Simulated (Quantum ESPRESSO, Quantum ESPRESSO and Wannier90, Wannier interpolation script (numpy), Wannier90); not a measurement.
**Fe4N: cost and accuracy of the Hall conductivities**

Cheaper and tighter settings are run for Fe4N. Which results move, and what do they cost?

Calculated with Quantum ESPRESSO and Wannier90; PBE, plane waves, spinors with spin–orbit coupling; Wannier interpolation.

### 1. The structure

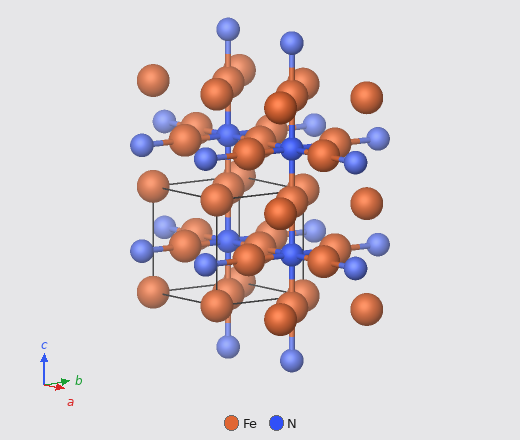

Start, viewed from a free direction; iron orange, nitrogen blue. 2×1×2 cells are drawn. Some periodic images of atoms are drawn too.

Structure file:

```cif
data_structure
_symmetry_space_group_name_H-M 'Pm-3m'
_symmetry_Int_Tables_number 221
_cell_length_a 3.6737
_cell_length_b 3.6737
_cell_length_c 3.6737
_cell_angle_alpha 90.000
_cell_angle_beta 90.000
_cell_angle_gamma 90.000
_cell_volume 49.58
loop_
_atom_site_label
_atom_site_type_symbol
_atom_site_symmetry_multiplicity
_atom_site_Wyckoff_symbol
_atom_site_fract_x
_atom_site_fract_y
_atom_site_fract_z
_atom_site_occupancy
Fe1 Fe 3 c 0.00000 0.50000 0.50000 1
Fe2 Fe 1 a 0.00000 0.00000 0.00000 1
N1 N 1 b 0.50000 0.50000 0.50000 1
```

The cell is taken from the Materials Project. The cell comes from a database of computed structures and need not be a phase that has been made.

### 2. The state with spin–orbit coupling, Quantum ESPRESSO

Without spin–orbit coupling the anomalous Hall conductivity of a collinear magnet vanishes, so the run uses two-component states. It also sets the energy scale for the windows of the Wannier step. With the coupling on, the direction of the moments lowers the symmetry and decides which components may be finite.

Starting order: parallel moments, majority spin along (0.00, 0.00, 1.00).

Input file scf.in:

```
&control
  calculation = 'scf', prefix = 'w', outdir = './tmp', pseudo_dir = './pseudo'
/
&system
  ibrav = 0, nat = 5, ntyp = 2
  ecutwfc = 68
  occupations = 'smearing', smearing = 'fd', degauss = 0.003675
  nbnd = 115
  noncolin = .true., lspinorb = .true.
  starting_magnetization(1) = 0.262, angle1(1) = 0.0000, angle2(1) = 0.0000
/
&electrons
  conv_thr = 1e-09, mixing_beta = 0.4, mixing_mode = 'plain', electron_maxstep = 100
/
CELL_PARAMETERS angstrom
 3.67367300 0.00000000 0.00000000
 0.00000000 3.67367300 0.00000000
 0.00000000 0.00000000 3.67367300
ATOMIC_SPECIES
 Fe 1.0 Fe.upf
 N 1.0 N.upf
ATOMIC_POSITIONS crystal
 Fe 0.00000000 0.50000000 0.50000000
 Fe 0.50000000 0.50000000 0.00000000
 Fe 0.50000000 0.00000000 0.50000000
 Fe 0.00000000 0.00000000 0.00000000
 N 0.50000000 0.50000000 0.50000000
K_POINTS automatic
 5 5 5 0 0 0
```

Command:

```sh
$ OMP_NUM_THREADS=1 mpirun -n 4 pw.x -nk 4 -in scf.in > scf.out
```

Output:

```text
[excerpt: banner, timings and solver notes left out]
Program PWSCF v.7.5 starts
     bravais-lattice index     =            0
     lattice parameter (alat)  =       6.9422  a.u.
     unit-cell volume          =     334.5785 (a.u.)^3
     number of atoms/cell      =            5
     number of atomic types    =            2
     number of electrons       =        69.00
     number of Kohn-Sham states=          115
[...]
Called by *egterg:
     Called by h_psi:
                                        0.00s GPU  (     286 calls)
     General routines
     Parallel routines
=------------------------------------------------------------------------------=
   JOB DONE.
=------------------------------------------------------------------------------=
=------------------------------------------------------------------------------=
   JOB DONE.
=------------------------------------------------------------------------------=
[key lines of the parts left out:]
total magnetization       =     0.00    -0.00     9.05 Bohr mag/cell
!    total energy              =   -1023.19655484 Ry
the Fermi energy is    19.1362 ev
convergence has been achieved in  19 iterations
```

Wall time 1.9 min (4 MPI ranks of Arm Neoverse V2, shared host).

Read from the output:

```yaml
fermi_energy: 19.14 eV
magnetization: 0, 0, 9.05 μB
absolute_magnetization: 9.45 μB
```

The run ends ferromagnetic, in the typed pattern.

### 3. States on the Wannier mesh

This interface needs every point of a uniform mesh, without symmetry, and many empty states for the outer window.

Input file nscf.in:

```
&control
  calculation = 'nscf', prefix = 'w', outdir = './tmp', pseudo_dir = './pseudo', verbosity = 'low'
/
&system
  ibrav = 0, nat = 5, ntyp = 2
  ecutwfc = 68
  occupations = 'smearing', smearing = 'fd', degauss = 0.003675
  nbnd = 194
  noncolin = .true., lspinorb = .true.
  starting_magnetization(1) = 0.262, angle1(1) = 0.0000, angle2(1) = 0.0000
  nosym = .true., noinv = .true.
/
&electrons
  conv_thr = 1e-09, mixing_beta = 0.4, mixing_mode = 'plain', electron_maxstep = 100, diago_full_acc = .true.
/
CELL_PARAMETERS angstrom
 3.67367300 0.00000000 0.00000000
 0.00000000 3.67367300 0.00000000
 0.00000000 0.00000000 3.67367300
ATOMIC_SPECIES
 Fe 1.0 Fe.upf
 N 1.0 N.upf
ATOMIC_POSITIONS crystal
 Fe 0.00000000 0.50000000 0.50000000
 Fe 0.50000000 0.50000000 0.00000000
 Fe 0.50000000 0.00000000 0.50000000
 Fe 0.00000000 0.00000000 0.00000000
 N 0.50000000 0.50000000 0.50000000
K_POINTS crystal
27
 0.0000000000 0.0000000000 0.0000000000 0.03703704
 0.0000000000 0.0000000000 0.3333333333 0.03703704
 0.0000000000 0.0000000000 0.6666666667 0.03703704
 ... (the rest of the uniform mesh)
```

Command:

```sh
$ OMP_NUM_THREADS=1 mpirun -n 4 pw.x -nk 4 -in nscf.in > nscf.out
```

Output:

```text
[excerpt: banner, timings and solver notes left out]
[banner, memory and clock lines left out]
     bravais-lattice index     =            0
     lattice parameter (alat)  =       6.9422  a.u.
     unit-cell volume          =     334.5785 (a.u.)^3
     number of atoms/cell      =            5
     number of atomic types    =            2
     number of electrons       =        69.00
     number of Kohn-Sham states=          194
     kinetic-energy cutoff     =      68.0000  Ry
     charge density cutoff     =     272.0000  Ry
[...]
61.7555  62.0533  62.5204  62.5551  62.9691  63.0098  63.8491  64.2999
    66.0460  66.0541  66.0675  66.3940  66.4734  66.4820  68.9136  68.9285
    69.3953  69.4104  69.5393  69.5669  70.1637  70.2995  70.3243  70.4579
    71.2005  71.2019  71.7001  71.7013  72.6192  72.9558  72.9577  73.0034
    73.2762  73.8395
     the Fermi energy is    19.0868 ev
     (compare with:    19.1362 eV, computed in scf)
     XML data file, pseudopotentials, collected wavefunctions
                                        0.00s GPU  (     265 calls)
                                        0.00s GPU  (     265 calls)
```

It took 2.8 min on 4 MPI ranks.

### 4. The interface to Wannier90

Overlaps between neighbouring points give spreads and the position operator; the spin matrices serve the spin current.

Input file pw2wan.in:

```
&inputpp
  outdir = './tmp', prefix = 'w', seedname = 'w'
  write_mmn = .true., write_amn = .true., write_spn = .true., spn_formatted = .true.
/
```

Command:

```sh
$ OMP_NUM_THREADS=1 mpirun -n 4 pw2wannier90.x -in pw2wan.in > pw2wannier90.out
```

Output:

```text
[excerpt: banner, timings and solver notes left out]
[banner, memory and clock lines left out]
     Reading nscf_save data
     ./tmp/w.save/
     IMPORTANT: XC functional enforced from input :
     Exchange-correlation= PBE
                           (   1   4   3   4   0   0   0)
     Any further DFT definition will be discarded
     Please, verify this is what you really want
     Reading collected, re-writing distributed wavefunctions
      Spin CASE ( non-collinear )
  Wannier mode is: standalone
  -----------------
  *** Reading nnkp
  -----------------
[...]
0.000000    0.500000    0.500000  1  1  1    1.000000
[... cut ...]
  *** Compute  A projections
  Number of local k points =       27
  AMN calculated
  ---------------
  *** Compute  M
  ---------------
  Number of local k points =       27
  MMN calculated
  ------------------
  *** Compute  Spin
  ------------------
  Number of local k points =       27
  SPIN calculated
  *** Orbital terms are not computed
  *** SHC terms are not computed
  ----------------
  *** Write bands
  ----------------
  *** Plot info is not printed
  *** Parity info is not printed
  ------------
  *** Stop pp
  ------------
     Internal routines:
     Internal routines:
```

The job ended after 28 s (4 MPI ranks; 1.9 min of CPU time).

### 5. Subspace and localisation

Wannier90 first disentangles the subspace, then fixes the gauge.

Input file w.win:

```
num_wann = 80
num_bands = 162
exclude_bands = 1-32
dis_win_max = 71.97
dis_froz_max = 21.14
dis_num_iter = 200
dis_conv_tol = 1e-7
dis_mix_ratio = 0.8
num_iter = 200
conv_tol = 1e-6
conv_window = 4
num_print_cycles = 50
guiding_centres = true
spinors = true
spn_formatted = true
write_u_matrices = true
begin projections
f=0.000000,0.500000,0.500000:s;p;d
f=0.500000,0.500000,0.000000:s;p;d
f=0.500000,0.000000,0.500000:s;p;d
f=0.000000,0.000000,0.000000:s;p;d
f=0.500000,0.500000,0.500000:s;p
end projections
begin unit_cell_cart
ang
 3.67367300 0.00000000 0.00000000
 0.00000000 3.67367300 0.00000000
 0.00000000 0.00000000 3.67367300
end unit_cell_cart
begin atoms_frac
Fe 0.00000000 0.50000000 0.50000000
Fe 0.50000000 0.50000000 0.00000000
Fe 0.50000000 0.00000000 0.50000000
Fe 0.00000000 0.00000000 0.00000000
N 0.50000000 0.50000000 0.50000000
end atoms_frac
mp_grid = 3 3 3
begin kpoints
 0.0000000000 0.0000000000 0.0000000000
 0.0000000000 0.0000000000 0.3333333333
 0.0000000000 0.0000000000 0.6666666667
 ... (the rest of the uniform mesh)
end kpoints
```

Command:

```sh
$ OMP_NUM_THREADS=1 mpirun -n 4 wannier90.x w > wannier90.out
```

Output:

```text
[excerpt: banners, tables of k-points and intermediate centres left out]
                                    SYSTEM
                                    ------
                              Lattice Vectors (Ang)
                    a_1     3.673673   0.000000   0.000000
                    a_2     0.000000   3.673673   0.000000
                    a_3     0.000000   0.000000   3.673673
                   Unit Cell Volume:      49.57943  (Ang^3)
                        Reciprocal-Space Vectors (Ang^-1)
                    b_1     1.710328   0.000000   0.000000
[...]
 All done: wannier90 exiting
```

Read from the output:

| Property | Result |
| --- | --- |
| gauge-invariant spread | 39.40 Å² |
| diagonal spread | 6.08e-4 Å² |
| off-diagonal spread | 10.67 Å² |
| total spread | 50.07 Å² |

Interpolated by postw90 (geninterp) along a path through the zone, the model misses the run's bands near the Fermi energy by 24 meV r.m.s. (351 meV at most).

### 6. Interpolation on dense meshes

The Berry curvature peaks sharply where spin–orbit coupling splits states near the Fermi energy, so the sum is repeated on finer meshes, and a temperature smooths the occupation step.

A script takes Wannier90's subspace and gauge as they are, with no iterations of its own, and reads the exact spin matrices. Pairs of states closer than 0.02 eV are damped in the spin and orbital sums (the key broadening serves the optics alone). Meshes are rounded to multiples of the Wannier mesh, and the results are averaged over the point group, which imposes its zeros and equalities. Vectors are given as (σ_yz, σ_zx, σ_xy). The axis is that of the majority spin, which the programs print as a positive magnetization (up less down electrons); the magnetic moment of electrons points against their spin, so papers that count along it give the other sign.

Input file berry.in:

```
seed = w
model = wannier90
reduce_mesh = true
fermi_energy = 19.13625
temperature = 300
threads = 4
electrons = 37
moments = 0.000 0.000 1.894  -0.000 0.000 1.894  0.000 -0.000 1.894  -0.000 -0.000 2.673  -0.000 0.000 0.035
meshes = 18 18 18  39 39 39  57 57 57
outer_window = 0.51 71.97
frozen_window = 0.51 21.14
broadening = 0.2
plane = -0.5 -0.5 -0.0  1 0 0  0 1 0
plane_points = 61
node_window = 0.2
node_mesh = 10
```

Command:

```sh
$ python berry.py berry.in
```

Output:

```text
Wannier interpolation of Berry-phase quantities

 bands 162, functions 80, k-points 27 (3 3 3), neighbours 6
 states in the outer window: 156 to 161; frozen: 45 to 47
 subspace: Omega_I = 39.3992 A^2 [...]; least singular value of the projections 2.39e-01; [...]; share on the trial orbitals 0.9890
 total spread 50.0724 A^2
   n      centre (A)                     spread (A^2)
   1    0.0062    2.4245    1.8402     0.7323
   2   -0.0083    1.8493    2.4483     0.7396
   3    0.0239    1.8397    1.2488     0.7321
   4   -0.0050    1.8240    1.2255     0.7395
   5   -0.4905    1.8378    1.8154     0.7435
   6    0.4972    1.8353    1.8384     0.7613
[...]
sums are averaged over 16 operations of the point group (8 with time reversal)
 Fermi level of the model for 37 electrons at 300 K: 19.1291 eV (-7 meV from the typed one)
 model ready after 20 s

 anomalous Hall conductivity at the Fermi level (S/cm)
   mesh            T = 0: yz          zx          xy    |  T: yz          zx          xy       seconds   points summed
   18   18   18          0.0         0.0     -1892.1  |         0.0         0.0     -1358.5      31.4      5832
   39   39   39          0.0         0.0     -1447.8  |         0.0         0.0     -1429.8      28.5      5292
   57   57   57          0.0         0.0     -1353.6  |         0.0         0.0     -1379.4      79.4     14850
 mesh 18 18 18: spin Hall z:xy x:yz y:zx      57.0    -159.2    -117.6; orbital    2013.2    1972.1    2023.1; Nernst   0.000   0.000  -0.706
 mesh 39 39 39: spin Hall z:xy x:yz y:zx      23.3    -137.0    -136.8; orbital    1999.4    2015.9    2021.2; Nernst   0.000   0.000   4.072
 mesh 57 57 57: spin Hall z:xy x:yz y:zx      37.6    -120.6    -129.1; orbital    2003.5    2025.8    2049.3; Nernst   0.000   0.000   2.392
 largest part removed by the averaging on the shifted mesh 18 18 18 (noise of model and mesh): ahc 3, shc 77, ohc 73

 at the Fermi level, T = 300 K: states below 37.000, density of states 7.184 /eV a cell
 anomalous Nernst conductivity yz zx xy (A/(m K)):     0.000     0.000     2.392
 plasma energies xx yy zz (eV):    4.334    4.334    4.334
 spin moment of the model (muB):    0.000    0.000    9.021
 orbital moment about the atoms (muB):   0.0000   0.0000   0.2822
 spin Hall conductivity ((hbar/e) S/cm); rows current, columns field
   x         0.0        0.0        0.0
             0.0        0.0     -120.6
             0.0      129.1        0.0
   y         0.0        0.0      120.6
             0.0        0.0        0.0
          -129.1        0.0        0.0
   z         0.0       37.6        0.0
           -37.6        0.0        0.0
             0.0        0.0        0.0
 orbital (atom-centred) Hall conductivity ((hbar/e) S/cm); rows current, columns field
   x         0.0        0.0        0.0
             0.0        0.0     2025.8
             0.0    -2049.3        0.0
   y         0.0        0.0    -2025.8
             0.0        0.0        0.0
          2049.3        0.0        0.0
   z         0.0     2003.5        0.0
         -2003.5        0.0        0.0
             0.0        0.0        0.0
[...]
curvature map on 61 x 61 points: largest |Omega| x y z (A^2)    51231.9    56518.7     1442.5

 touching points of neighbouring bands within 0.2 eV: 40 found (30 s; the search isn't exhaustive)
    k (fractional)              lower band  E-EF (eV)  Chern number
  -0.0302  -0.0292   0.0380       38       0.140 line or unresolved
   0.3147  -0.1850  -0.1817       37       0.055 line or unresolved
   0.2175   0.2562   0.2070       36       0.043 line or unresolved
   0.2108  -0.4858   0.2126       37       0.084 line or unresolved
  -0.1827  -0.0003  -0.2872       37      -0.178       -1
  -0.0002  -0.2956  -0.3669       36      -0.091 line or unresolved
  -0.1469   0.3086  -0.2366       37       0.057 line or unresolved
   0.2143  -0.2637  -0.2046       36       0.042 line or unresolved
  -0.0421  -0.0437   0.1979       38       0.147 line or unresolved
  -0.4015  -0.3923   0.0024       37       0.113 line or unresolved
  -0.1826   0.3366   0.1759       37       0.066 line or unresolved
   0.3239  -0.2524  -0.0180       38      -0.014 line or unresolved
   0.2869   0.0000   0.3275       38       0.029 line or unresolved
   0.0014   0.2868   0.3269       38       0.028 line or unresolved
   0.3242  -0.1850  -0.2317       37       0.079 line or unresolved
  -0.2182  -0.0002  -0.2304       37      -0.143 line or unresolved
  -0.0021  -0.2113  -0.2396       37      -0.149 line or unresolved
  -0.2857   0.1947  -0.1916       36       0.041 line or unresolved
  -0.1624  -0.3148   0.0809       37      -0.032 line or unresolved
  -0.3105  -0.3115  -0.0346       36      -0.054 line or unresolved
   0.1292   0.0546   0.1240       38       0.157 line or unresolved
  -0.2276  -0.2462  -0.2189       36       0.046 line or unresolved
   0.3060   0.1625   0.0876       37      -0.035 line or unresolved
   0.0001  -0.1853  -0.2834       37      -0.179 line or unresolved
   0.1296  -0.0280  -0.1278       38       0.157 line or unresolved
   0.3095  -0.1792   0.1951       37       0.052 line or unresolved
   0.4986   0.2145   0.2112       37       0.084 line or unresolved
  -0.2777  -0.1852  -0.0002       37      -0.185 line or unresolved
   0.3939   0.2132  -0.3661       38       0.129 line or unresolved
  -0.4798  -0.0001  -0.2569       36      -0.079 line or unresolved
   0.3977  -0.2164  -0.3616       38       0.118 line or unresolved
   0.1618   0.3125  -0.2336       37       0.066 line or unresolved
   0.0000   0.1851   0.2836       37      -0.180 line or unresolved
   0.2396  -0.2154   0.2232       36       0.042 line or unresolved
   0.1879   0.1705   0.1816       37       0.031 line or unresolved
  -0.0535   0.0621  -0.1831       38       0.150 line or unresolved
  -0.3730   0.2041  -0.3659       38       0.161 line or unresolved
   0.3257   0.1857   0.2324       37       0.080 line or unresolved
  -0.2262   0.2479   0.2183       36       0.045 line or unresolved
   0.3413   0.1724  -0.1778       37       0.070 line or unresolved

 done after 219 s
```

It took 3.7 min on 4 threads; peak memory 0.94 GiB; 11 min of CPU time.

The model follows the run's bands within 1.5 eV of the Fermi energy to 24 meV r.m.s. and 351 meV at worst, inside the 50 and 400 meV that were set as limits.

On the meshes from coarse to fine the Hall conductivity along the spin axis at 300 K reads -1359, -1430 and -1379 S/cm. The last step changes it by about 4 %.

On the meshes from coarse to fine the spin Hall component z:xy at 300 K reads 57, 23 and 38 (hbar/e) S/cm. The last step changes it by about 38 %, so the sum is not converged.

T = 300 K, mesh [57, 57, 57]. Anomalous Hall conductivity, xy against shift of the Fermi energy, zero at the neutral filling:

```csv
shift of the Fermi energy (eV),"anomalous Hall conductivity, xy (S/cm)"
-1.4,-991
-1.2,-119
-1.0,-233
-0.8,-749
-0.6,-368
-0.4,-373
-0.2,-1156
0.0,-1379
0.2,-792
0.4,-389
0.6,-1130
0.8,-757
1.0,-199
1.2,-483
1.4,-436
```

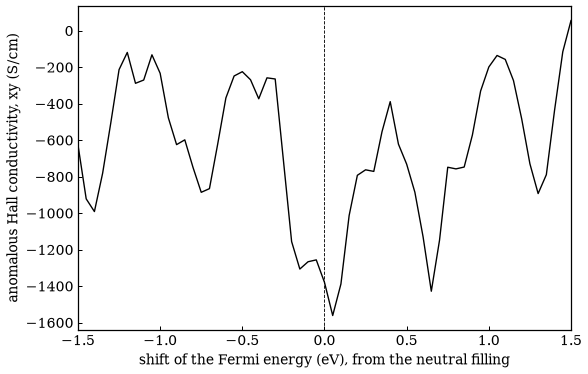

Anomalous Hall conductivity, xy against shift of the Fermi energy.

T = 300 K, mesh [57, 57, 57]. Spin Hall conductivity, z:xy against shift of the Fermi energy, zero at the neutral filling:

| shift of the Fermi energy (eV) | spin Hall conductivity, z:xy ((hbar/e) S/cm) |
| --- | --- |
| -1.4 | -329 |
| -1.2 | -48.5 |
| -1.0 | 195 |
| -0.8 | 146 |
| -0.6 | -76.0 |
| -0.4 | 1.6 |
| -0.2 | -239 |
| 0.0 | 37.6 |
| 0.2 | -142 |
| 0.4 | -112 |
| 0.6 | -79.3 |
| 0.8 | -238 |
| 1.0 | -76.8 |
| 1.2 | -85.5 |
| 1.4 | -44.7 |

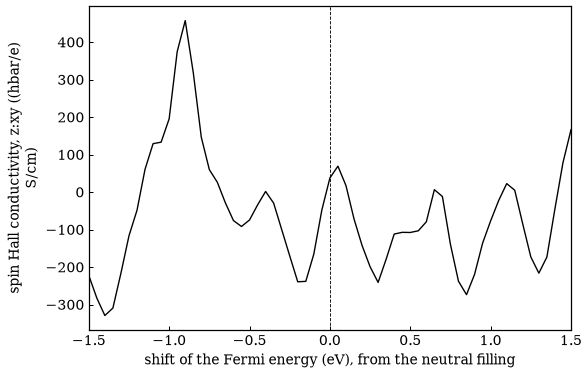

Spin Hall conductivity, z:xy, plotted against shift of the Fermi energy.

(Continued in part 2 of 3.)

[Logs and program files are shortened in this print: banners, set-up blocks, solver, clock and traceback lines can be left out without a mark of their own.]

[Logs are printed without paths, hosts, clocks, repeated set-up lines and the standing remarks that a program may print on its own settings, such as how far it seeks lower states.]

[Hosts, paths, dates, database ids (printed as entryN), source tags and the programs' standing remarks are cut or masked in the printed files.]

[Where a cell is said to come from a database of computed structures, the database is the Materials Project.]

[Lattice constants of own cells that a recipe calls measured were typed without a cited source.]
